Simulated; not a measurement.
# Single-point calculation of ZnBH3O

ZnBH3O, SMILES [BH2][Zn][OH], computed with RHF-CCSD(T), frozen core with 3s3p of Cu, Zn/def2-TZVPP.

The geometry is a minimum found at another level. The geometry comes from this level: PBE0-D4/def2-TZVP.

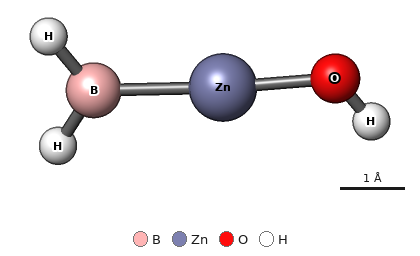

Fig. 1: The input geometry (ball-and-stick view, seen at a tilt). Sticks mark near contacts. Bond lengths as drawn: B–H 1.20 Å, B–Zn 2.04 Å, H–O 0.96 Å and O–Zn 1.78 Å.

### Input
```yaml
crystal:
  periodic: [false, false, false]
  atoms:
    - {symbol: B, position_ang: [0.610976, 0.458361, -1.276067]}
    - {symbol: Zn, position_ang: [-0.205609, -0.050390, 0.518505]}
    - {symbol: O, position_ang: [-0.897577, -0.382617, 2.128044]}
    - {symbol: H, position_ang: [0.691813, -0.320483, -2.181796]}
    - {symbol: H, position_ang: [1.039831, 1.555870, -1.488360]}
    - {symbol: H, position_ang: [-1.239445, -1.260732, 2.299684]}
basis:
  gaussian: {orbitals: def2-TZVPP}
correlation: {method: ccsd_t, frozen_orbitals: {B: 1, H: 0, O: 1, Zn: 9}}
```

Run as:
```bash
dft run in.yaml --threads 2 --pin off --events-out ev --progress --plain --max-ram 4352MiB
```

### Log
```
Functional definition: HF
  name "HF"
  cite "Fock, Z. Phys. 61, 126 (1930) doi:10.1007/BF01340294"
  parent pbe
  exchange = exact_x
  correlation = 0
1076 factors; integrals over basis functions are off by at most 8.9e-4 eV
mean field evaluation 1: about -51128.8582 eV, gradient 4.4e1 eV
mean field evaluation 2: about -51129.0804 eV, gradient 4.4e1 eV
mean field evaluation 4: about -51133.1028 eV, gradient 3.6e0 eV
mean field evaluation 8: about -51133.1599 eV, gradient 5.9e-1 eV
mean field evaluation 16: about -51128.8577 eV, gradient 4.4e1 eV
mean field -51133.16070737 eV, -1879.1089966948 hartree, gradient 1.3e-6 eV, S^2 0.000000; 0 other end points of the search recorded, 0 dependent functions left out
11 core orbitals not correlated: weight in the atoms' cores, before any rotation towards them, 1.000 or more for the frozen orbitals, at most 0.000 for the correlated occupied ones
reference -51133.16070737 eV, -1879.1089966948 hartree; 12, 12 occupied and 145, 145 virtual orbitals, 1076 factors
second order -23.37924131 eV of doubles, -0.00000000 eV of singles
cycle   1  -21.71467376 eV  change     1.7e0 eV  update   1.3e-1
cycle   2  -22.42167092 eV  change   -7.1e-1 eV  update   5.5e-2
cycle   3  -22.58961699 eV  change   -1.7e-1 eV  update   2.3e-2
cycle   4  -22.55978762 eV  change    3.0e-2 eV  update   7.9e-3
cycle   5  -22.54942877 eV  change    1.0e-2 eV  update   3.6e-3
cycle   6  -22.55209988 eV  change   -2.7e-3 eV  update   1.4e-3
cycle   7  -22.55249871 eV  change   -4.0e-4 eV  update   6.6e-4
cycle   8  -22.55188796 eV  change    6.1e-4 eV  update   2.7e-4
cycle   9  -22.55183814 eV  change    5.0e-5 eV  update   1.2e-4
cycle  10  -22.55205124 eV  change   -2.1e-4 eV  update   5.3e-5
cycle  11  -22.55194735 eV  change    1.0e-4 eV  update   1.9e-5
cycle  12  -22.55193689 eV  change    1.0e-5 eV  update   8.8e-6
```

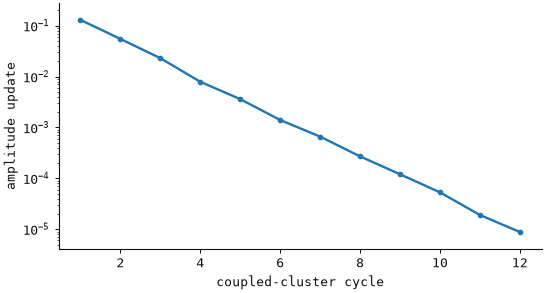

Fig. 2: Convergence of the coupled-cluster equations: amplitude update against the coupled-cluster cycle. The residual falls at every step.

```
perturbative correction -0.73901102 eV, -0.0271581542 hartree
Total energy: -51156.45165529 eV, -1879.9649232434 hartree
```

### Summary

- outcome: converged
- total energy: −51156.4517 eV
- mean-field energy: −51133.1607 eV
- CCSD correlation: −22.5519 eV
- (T) correction: −0.7390 eV
- T1 diagnostic: 0.017
- SCF solution under orbital rotations: stable
- hardware: 2 threads of Intel Xeon @ 2.50GHz, 11 GiB of memory available, shared host
- wall time: 28 s (CPU time 54 s)
- peak memory: 1.4 GiB
